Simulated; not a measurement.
# Relaxation around an Al interstitial in Al₂HgS₄

An Al interstitial in Al₂HgS₄, a crystal with space group Fd3̄m: neutral, in a supercell of 57 atoms whose total spin moment was set to 1 μB. The atoms were relaxed with LDA.

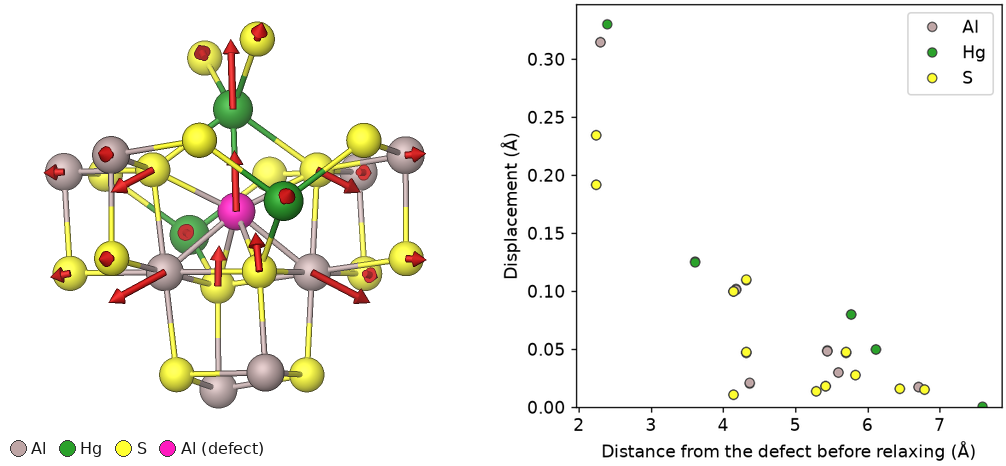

Left: the surroundings of the defect before relaxing, with arrows 5 times as long as the displacements. Right: how far each other atom moves.

The nearest neighbours of the Al atom are four S, two Al and one Hg. Their distance from it grows from 2.28 to 2.45 Å on average. Al itself leaves the site's centre by 0.29 Å. The largest displacement of another atom is 0.33 Å; beyond 5.1 Å, half the shortest distance between a defect and its periodic image, no atom moves by more than 0.09 Å.

The run (relaxation of atoms, LDA, spin-polarised, Al17Hg8S32, 57 atoms, k-mesh 1×1×1, cutoff 420 eV) took 65 s on 4 threads of Arm Neoverse V2, shared host.
